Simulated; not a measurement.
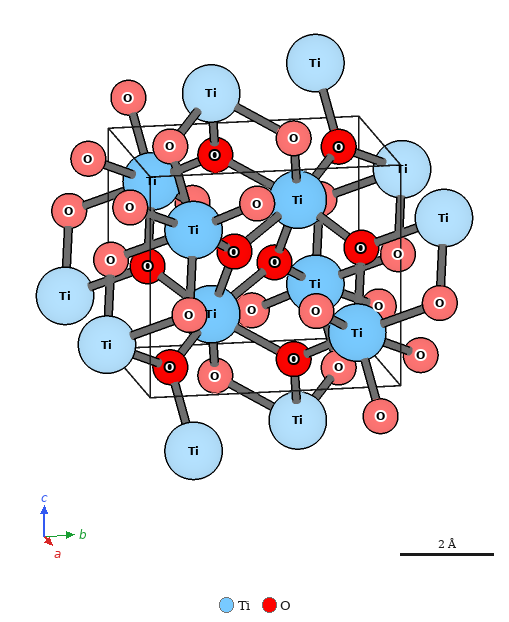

Fig. 1: The input geometry (ball-and-stick view of the cell of the calculation, seen slightly off an axis; neighbours outside the cell are drawn fainter). Near neighbours in the crystal (not all of them lie inside the picture): Ti has 6 O at 1.88 to 2.09 Å; O has 3 Ti at 1.88 to 2.09 Å.

Geometry relaxation of TiO$_{2}$ (part 1 of 2)

- system: TiO$_{2}$ (12 atoms in the cell)
- method: DFT, r2SCAN, plane-wave PAW, default files, scalar-relativistic, no spin polarisation

The structure derives from a Materials Project entry. It belongs to a series of runs on one base structure; here: functional r2SCAN, ions relaxed at fixed cell.

**Input file**
```yaml
crystal:
  lattice:
    - [4.54534955, 0.0, 0.0]
    - [0.0, 5.51961944, 0.0]
    - [0.0, 0.0, 4.90919686]
  atoms:
    - { symbol: Ti, position: [0.5, 0.67299093, 0.75] }
    - { symbol: Ti, position: [0.0, 0.82700907, 0.25] }
    - { symbol: Ti, position: [0.5, 0.32700907, 0.25] }
    - { symbol: Ti, position: [0.0, 0.17299093, 0.75] }
    - { symbol: O, position: [0.72854938, 0.61827536, 0.08135092] }
    - { symbol: O, position: [0.22854938, 0.88172464, 0.91864908] }
    - { symbol: O, position: [0.77145062, 0.88172464, 0.58135092] }
    - { symbol: O, position: [0.27145062, 0.61827536, 0.41864908] }
    - { symbol: O, position: [0.72854938, 0.38172464, 0.58135092] }
    - { symbol: O, position: [0.22854938, 0.11827536, 0.41864908] }
    - { symbol: O, position: [0.77145062, 0.11827536, 0.08135092] }
    - { symbol: O, position: [0.27145062, 0.38172464, 0.91864908] }
kpoints:
  mp_grid: { grid: [6, 5, 6] }
scf:
  occupations: { method: fermi_dirac, width: 0.01 }
hamiltonian:
  xc: r2scan
  pseudopotentials: { kind: paw }
output:
  forces: true
  stress: true
  populations: true
  efg:
    quadrupole_moments_barn: { Ti: 0.247, O: -0.02558 }
    contact_densities: true
relax:
  f_tol: 0.02
  max_steps: 60
```

Command:
```bash
dft run input.yaml --threads 1 --pin off --max-ram 3072MiB --backend cpu --events-out ev --progress --plain --runs-dir out
```

**The program's output**
```
Warning: output.stress: scf.convergence.dr2_threshold = 1e-7 eV (the SCF's general default) is looser than the 1.2e-9 eV advised for a printed stress (1e-10 eV for each atom of the cell: 12). What an SCF threshold leaves in a stress goes as its square root, and in the free energy as the threshold itself, and one threshold admits the most on a small cell: of the crystals measured, under no hybrid functional and no lock of the moments, on runs that ended without the residual-converged pass, on stresses that held no estimate of that error, the worst erred by over 100 MPa in a component at 1e-7 eV an atom and by under 5 at 1e-10. Every solve of this run answers to scf.convergence.dr2_threshold, and the tensor of one is reported: a single SCF on the reported geometry and on this run's grids (its basis.xc_grid and basis.ecutrho_ratio typed), with scf.convergence.dr2_threshold at 1.2e-9 eV or tighter, prints it and tightens no other solve. Else set scf.convergence.dr2_threshold to 1.2e-9 eV or tighter. The threshold is an SCF's pass mark: one that does not reach it within its budget of iterations ends unconverged, or closes short of it on a stop that the run arms, and scf.convergence.dr2_threshold's page says what that costs each kind of run
Engine: dft, aarch64-unknown-linux-gnu
Pseudopotentials: kind: paw
Pseudopotential: Ti, paw, valence charge 12, recommended cutoff 500 eV (meta_gga), Ti.paw
Pseudopotential: O, paw, valence charge 6, recommended cutoff 500 eV (meta_gga), O.paw
Functional definition: r2SCAN
  parameter k0 = 0.174
  parameter k1 = 0.065
  parameter a1 = 4.9479
  exchange = r2scan_x(k0 = k0, k1 = k1, a1 = a1)
  correlation = r2scan_c
Crystal: 12 atoms, lattice volume = 123.165 Å³
Basis set: ecut = 500 eV, 3117 PW (Γ), exchange–correlation on 144×180×144 points (64 copies of the dense FFT grid, shifted against one another)
Bands: 60, of which v1, the nominal top of the filled ones, is band 48 counted from 1 (47 counted from 0)
Symmetry: 8 space group operations
Space group: Pbcn (ITA 60), of the structure as read, at distance tolerance 5.0e-5 Å
k-points: 48 of 180
Non-local potential: Ti, projectors of the file, l = 0: 3, l = 1: 2, l = 2: 3, l = 3: 1
Non-local potential: O, projectors of the file, l = 0: 2, l = 1: 2, l = 2: 1
PAW form: soft (Blöchl's): semilocal exchange-correlation on the pseudo side does not see the compensation charge
PAW frozen core: Ti, regenerated for the run's functional (the file was generated under x = pbe(κ = 0.804, μ = 0.2195149727645171), c = pbe(β = 0.06672455060314922))
PAW frozen core: O, regenerated for the run's functional (the file was generated under x = pbe(κ = 0.804, μ = 0.2195149727645171), c = pbe(β = 0.06672455060314922))
PAW one-centre angular grid: Ti, 590 points (default); XC on 160 Gauss nodes
PAW one-centre angular grid: O, 302 points (default); XC on 160 Gauss nodes
Initial density: superposition of atomic densities (neutral atoms: chi_scale 0, normalization atom), corrected by the library's trained network
Initial wavefunctions: pseudopotential atomic-orbital guess
Functional: x = r2scan, c = r2scan; τ floored in thin density (d = 2e-4 eV/Å³)
SCF iter   1: F=—  HF=-14585.201525 eV  |F-HF|=—  |Δ(HF+E_count)|=         —  Δρ=2.79e-2  dr2=1.12e0  dr2_τ=7.71e-1  ethr=1.77e-3  ⟨swp⟩=5.1  Hψ=10661  notcnv=0
preconditioner: auto → Resta (q_TF=auto, 2.617 Å⁻¹)  ε∞=7.3  [insulator: Δε(μ)=3.466 eV  Ē_g=10.639 eV  σ=0.010 eV  W_gap=1.00  n_scr=34 (ndim 8)  ℏωp=26.8 eV  f_vac=0.016  D(μ)=0.00/eV (n_scr^D=0)  ε∞_Penn≈7.3]
SCF iter   2: F=—  HF=-14585.242346 eV  |F-HF|=—  |Δ(HF+E_count)|=   4.08e-2  Δρ=1.28e-2  dr2=9.83e-2  dr2_τ=5.87e-2  ethr=1.16e-3  ⟨swp⟩=3.0  Hψ=5899  notcnv=0  defer=294
SCF iter   3: F=—  HF=-14585.230629 eV  |F-HF|=—  |Δ(HF+E_count)|=   1.17e-2  Δρ=4.26e-3  dr2=1.29e-2  dr2_τ=1.14e-3  ethr=1.02e-4  ⟨swp⟩=2.0  Hψ=4404  notcnv=0  defer=294
SCF iter   4: F=—  HF=-14585.230382 eV  |F-HF|=—  |Δ(HF+E_count)|=   2.47e-4  Δρ=1.25e-3  dr2=1.03e-3  dr2_τ=2.23e-4  ethr=1.34e-5  ⟨swp⟩=2.0  Hψ=4020  notcnv=0  defer=294
SCF iter   5: F=—  HF=-14585.230483 eV  |F-HF|=—  |Δ(HF+E_count)|=   1.00e-4  Δρ=1.90e-4  dr2=5.31e-5  dr2_τ=3.07e-6  ethr=1.07e-6  ⟨swp⟩=2.0  Hψ=4308  notcnv=0  defer=294
SCF iter   6: F=-14585.230489 eV  HF=-14585.230490 eV  |F-HF|=9.78e-7  |Δ(HF+E_count)|=   7.46e-6  Δρ=4.38e-5  dr2=3.40e-6  dr2_τ=1.41e-7  ethr=1.04e-8  ⟨swp⟩=4.0  Hψ=9145  notcnv=0
SCF 1 converged in 6 iterations: F = -14585.230489 eV  dr2 = 3.40e-6
  greatest PAW one-centre occupation: 1.000 electrons in one spin orbital (limit 2), on the Ti atom at site 3 (counted from 0), in its partial waves of l = 0
relax step   1: F+E_penalty+E_count = -14585.23048909 eV  Δ(F+E_penalty+E_count) = +0.000e0 eV  max|allowed force component| = 9.711e-2 eV/Å  Δτ_max = 0.0000 Å  (6 SCF iters, dr2 threshold 1.00e-5 eV, accepted)
Initial density: handed on by an earlier stage of this run
Initial wavefunctions: those handed on with the density
iter 1 solved again at ethr=6.58e-8 eV; its pass at ethr=3.10e-3 eV (dr2=6.32e-5 eV) is discarded
SCF iter   1: F=—  HF=-14585.231125 eV  |F-HF|=—  |Δ(HF+E_count)|=         —  Δρ=2.76e-4  dr2=6.57e-5  dr2_τ=1.15e-3  ethr=6.58e-8  ⟨swp⟩=2.0  Hψ=7989  notcnv=0  defer=294
preconditioner: auto → Resta (q_TF=auto, 2.617 Å⁻¹)  ε∞=7.9  [insulator: Δε(μ)=2.993 eV  Ē_g=10.190 eV  σ=0.010 eV  W_gap=1.00  n_scr=34 (ndim 8)  ℏωp=26.8 eV  f_vac=0.017  D(μ)=0.00/eV (n_scr^D=0)  ε∞_Penn≈7.9]
SCF iter   2: F=—  HF=-14585.231330 eV  |F-HF|=—  |Δ(HF+E_count)|=   2.04e-4  Δρ=1.55e-4  dr2=2.25e-5  dr2_τ=1.65e-6  ethr=6.58e-8  ⟨swp⟩=2.0  Hψ=4890  notcnv=0  defer=294
SCF iter   3: F=—  HF=-14585.231327 eV  |F-HF|=—  |Δ(HF+E_count)|=   2.35e-6  Δρ=1.07e-4  dr2=1.32e-5  dr2_τ=1.78e-6  ethr=2.34e-8  ⟨swp⟩=2.0  Hψ=4122  notcnv=0  defer=294
SCF iter   4: F=-14585.231325 eV  HF=-14585.231325 eV  |F-HF|=2.03e-7  |Δ(HF+E_count)|=   2.05e-6  Δρ=2.44e-5  dr2=4.23e-7  dr2_τ=5.57e-8  ethr=6.14e-10  ⟨swp⟩=3.0  Hψ=10138  notcnv=0
SCF 2 converged in 4 iterations: F = -14585.231325 eV  dr2 = 4.23e-7
relax step   2: F+E_penalty+E_count = -14585.23132546 eV  Δ(F+E_penalty+E_count) = -8.364e-4 eV  max|allowed force component| = 8.482e-2 eV/Å  Δτ_max = 0.0014 Å  (4 SCF iters, dr2 threshold 5.89e-7 eV, accepted)
SCF iter   1: F=—  HF=-14585.223160 eV  |F-HF|=—  |Δ(HF+E_count)|=         —  Δρ=2.01e-3  dr2=3.89e-3  dr2_τ=3.65e-2  ethr=1.75e-5  ⟨swp⟩=3.0  Hψ=6288  notcnv=0  defer=307
preconditioner: auto → Resta (q_TF=auto, 2.617 Å⁻¹)  ε∞=7.9  [insulator: Δε(μ)=3.008 eV  Ē_g=10.204 eV  σ=0.010 eV  W_gap=1.00  n_scr=34 (ndim 8)  ℏωp=26.8 eV  f_vac=0.017  D(μ)=0.00/eV (n_scr^D=0)  ε∞_Penn≈7.9]
SCF iter   2: F=—  HF=-14585.233494 eV  |F-HF|=—  |Δ(HF+E_count)|=   1.03e-2  Δρ=1.08e-3  dr2=1.14e-3  dr2_τ=9.72e-5  ethr=4.05e-6  ⟨swp⟩=2.0  Hψ=5675  notcnv=0  defer=307
SCF iter   3: F=—  HF=-14585.233283 eV  |F-HF|=—  |Δ(HF+E_count)|=   2.11e-4  Δρ=5.77e-4  dr2=4.04e-4  dr2_τ=4.86e-5  ethr=1.18e-6  ⟨swp⟩=2.0  Hψ=4213  notcnv=0  defer=307
SCF iter   4: F=—  HF=-14585.233206 eV  |F-HF|=—  |Δ(HF+E_count)|=   7.71e-5  Δρ=1.44e-4  dr2=1.41e-5  dr2_τ=1.42e-6  ethr=4.21e-7  ⟨swp⟩=2.0  Hψ=3776  notcnv=0  defer=307
SCF iter   5: F=—  HF=-14585.233209 eV  |F-HF|=—  |Δ(HF+E_count)|=   3.13e-6  Δρ=4.63e-5  dr2=2.24e-6  dr2_τ=1.89e-7  ethr=1.47e-8  ⟨swp⟩=2.1  Hψ=4657  notcnv=0  defer=307
SCF iter   6: F=-14585.233209 eV  HF=-14585.233209 eV  |F-HF|=3.30e-8  |Δ(HF+E_count)|=   3.65e-7  Δρ=1.11e-5  dr2=6.80e-8  dr2_τ=8.01e-9  ethr=4.68e-10  ⟨swp⟩=4.0  Hψ=9455  notcnv=0
SCF 3 converged in 6 iterations: F = -14585.233209 eV  dr2 = 6.80e-8
relax step   3: F+E_penalty+E_count = -14585.23320908 eV  Δ(F+E_penalty+E_count) = -1.884e-3 eV  max|allowed force component| = 3.441e-2 eV/Å  Δτ_max = 0.0100 Å  (6 SCF iters, dr2 threshold 4.50e-7 eV, accepted)
SCF iter   1: F=—  HF=-14585.233405 eV  |F-HF|=—  |Δ(HF+E_count)|=         —  Δρ=5.36e-4  dr2=2.12e-4  dr2_τ=4.92e-3  ethr=7.64e-6  ⟨swp⟩=2.0  Hψ=5331  notcnv=0  defer=307
preconditioner: auto → Resta (q_TF=auto, 2.617 Å⁻¹)  ε∞=7.9  [insulator: Δε(μ)=3.027 eV  Ē_g=10.216 eV  σ=0.010 eV  W_gap=1.00  n_scr=34 (ndim 8)  ℏωp=26.8 eV  f_vac=0.017  D(μ)=0.00/eV (n_scr^D=0)  ε∞_Penn≈7.9]
SCF iter   2: F=—  HF=-14585.233660 eV  |F-HF|=—  |Δ(HF+E_count)|=   2.55e-4  Δρ=2.99e-4  dr2=8.07e-5  dr2_τ=1.03e-5  ethr=2.20e-7  ⟨swp⟩=2.0  Hψ=5009  notcnv=0  defer=307
SCF iter   3: F=—  HF=-14585.233658 eV  |F-HF|=—  |Δ(HF+E_count)|=   1.96e-6  Δρ=1.60e-4  dr2=2.78e-5  dr2_τ=3.46e-6  ethr=8.41e-8  ⟨swp⟩=2.0  Hψ=3678  notcnv=0  defer=307
SCF iter   4: F=—  HF=-14585.233657 eV  |F-HF|=—  |Δ(HF+E_count)|=   1.27e-6  Δρ=3.53e-5  dr2=7.65e-7  dr2_τ=2.21e-7  ethr=2.89e-8  ⟨swp⟩=2.1  Hψ=4082  notcnv=0  defer=307
SCF iter   5: F=—  HF=-14585.233658 eV  |F-HF|=—  |Δ(HF+E_count)|=   5.16e-7  Δρ=1.25e-5  dr2=1.29e-7  dr2_τ=1.12e-8  ethr=7.97e-10  ⟨swp⟩=2.0  Hψ=3884  notcnv=0  defer=307
SCF iter   6: F=-14585.233658 eV  HF=-14585.233658 eV  |F-HF|=6.18e-10  |Δ(HF+E_count)|=   6.53e-8  Δρ=2.23e-6  dr2=7.35e-9  dr2_τ=3.40e-10  ethr=1.04e-10  ⟨swp⟩=4.0  Hψ=8677  notcnv=0
SCF 4 converged in 6 iterations: F = -14585.233658 eV  dr2 = 7.35e-9
relax step   4: F+E_penalty+E_count = -14585.23365765 eV  Δ(F+E_penalty+E_count) = -4.486e-4 eV  max|allowed force component| = 9.644e-3 eV/Å  Δτ_max = 0.0034 Å  (6 SCF iters, accepted)
NSCF: frozen V_eff on 48 k-points
the band table was solved once a step of the walk had ended and its energy, with any forces and stress, was formed, with the checks that follow a solve (12646 applications of the Hamiltonian). They found nothing against the state; the energy, forces and stress were not computed again (output.eigenvalues in the input reference)
iter 1 solved again at ethr=7.65e-12 eV; its pass at ethr=3.10e-3 eV (dr2=7.34e-9 eV) is discarded
SCF iter   1: F=—  HF=-14585.233658 eV  |F-HF|=—  |Δ(HF+E_count)|=         —  Δρ=2.23e-6  dr2=7.34e-9  dr2_τ=3.40e-10  ethr=7.65e-12  ⟨swp⟩=1.0  Hψ=8006  notcnv=0
preconditioner: auto → Resta (q_TF=auto, 2.617 Å⁻¹)  ε∞=7.9  [insulator: Δε(μ)=3.025 eV  Ē_g=10.212 eV  σ=0.010 eV  W_gap=1.00  n_scr=34 (ndim 8)  ℏωp=26.8 eV  f_vac=0.017  D(μ)=0.00/eV (n_scr^D=0)  ε∞_Penn≈7.9]
SCF iter   2: F=-14585.233658 eV  HF=-14585.233658 eV  |F-HF|=2.07e-10  |Δ(HF+E_count)|=  9.13e-10  Δρ=1.50e-6  dr2=3.74e-9  dr2_τ=1.34e-10  ethr=7.65e-12  ⟨swp⟩=3.0  Hψ=6154  notcnv=0
SCF 5 converged in 2 iterations: F = -14585.233658 eV  dr2 = 3.74e-9
```

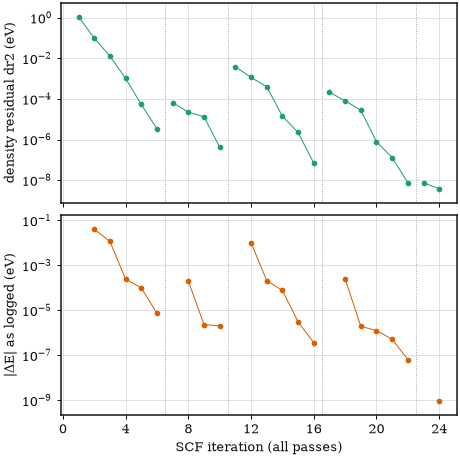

Fig. 2: Convergence of the self-consistent field: density residual dr2 and size of the energy change against the SCF iteration. Dotted lines part the SCF passes that the log prints in full.

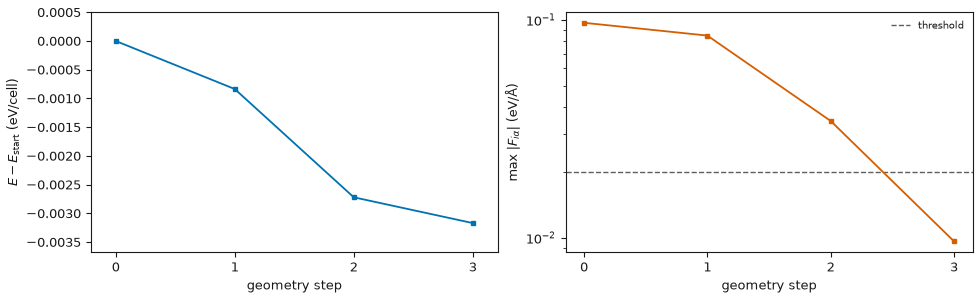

Fig. 3: Progress of the relaxation, step by step (the first geometry is step 0 here and step 1 in the log). After 3 geometry steps the energy has fallen by 3.2 meV per cell of the calculation. The largest force component goes from 0.097 to 0.0096 eV/Å. The largest moves, 0.013 Å, are those of Ti1, Ti2, Ti3 and Ti4. Largest moves by element: Ti 0.013 Å, O 0.004 Å. The cell stays as it was. Among the contacts that change: Ti1–O12 2.085 → 2.099 Å, Ti1–O6 1.880 → 1.871 Å. The space group stays Pbcn (No. 60). (Atoms are counted from 1 in the order of the input.)

```
NSCF: frozen V_eff on 48 k-points
the band table was solved once a step of the walk had ended and its energy, with any forces and stress, was formed, with the checks that follow a solve (10522 applications of the Hamiltonian). They found nothing against the state; the energy, forces and stress were not computed again (output.eigenvalues in the input reference)
SCF converged after 2 iterations
Free energy (F): -14585.233658 eV
Harris-Foulkes:  -14585.233658 eV  (|F-HF|=2.07e-10)
Internal energy: -14585.233658 eV  (E = F + TS)
E sigma→0 (E₀):  -14585.233658 eV
Fermi energy:    10.136056 eV
--- Per-component energies (eV) ---
  E_band       = -853.659504
  E_kinetic    = 2502.197181
  E_local      = -5974.916102  (includes V_loc(G=0)·N_el)
  E_nonlocal   = 384.712326
  E_hartree    = 2263.025832
  E_xc         = -965.668678
  E_vxc        = -1386.212419  (∫ρ·V_xc dr)
  E_paw        = -5495.191728  (= ΣΔE_a)
  E_vpaw       = -996.653992  (= ΣTr[D̂ρ^β])
  E_aug_tail   = 0.008466  (compensation charges beyond the density's cutoff)
  E_vtau       = 91.154592  (kinetic-family band-sum trace: ∫τ·v_τ [+ j·A + Jᵃ·Aᵃ] dr)
  E_ewald      = -7298.131598
  E_core_change = -1.269356  (= ΣΔE_core)
  E_smearing   = -0.000000  (= −TS)
  E_closure    = -0.000000  (closes the sum)
  Σ components = -14585.233658   (vs F -14585.233658, Δ=0.00e0)
--- Forces (eV/Å), atoms counted from 1 ---
  atom   1  Ti     0.00000000    -0.00292627     0.00000000
  atom   2  Ti     0.00000000     0.00292627    -0.00000000
  atom   3  Ti     0.00000000     0.00292627     0.00000000
  atom   4  Ti     0.00000000    -0.00292627    -0.00000000
  atom   5  O      0.00966243    -0.00438004     0.00327720
  atom   6  O      0.00966243     0.00438004    -0.00327720
  atom   7  O     -0.00966243     0.00438004     0.00327720
  atom   8  O     -0.00966243    -0.00438004    -0.00327720
  atom   9  O      0.00966243     0.00438004     0.00327720
  atom  10  O      0.00966243    -0.00438004    -0.00327720
  atom  11  O     -0.00966243    -0.00438004     0.00327720
  atom  12  O     -0.00966243     0.00438004    -0.00327720
  max |Σ_I F_I| component: 1.73e-18 eV/Å
```

Cost: the run behind this (12 atoms in its input) needed 6 min (wall time) on one thread of Arm Neoverse N1, with a peak memory of 0.97 GiB. The host was shared, so the time is rough. The program was a development build.
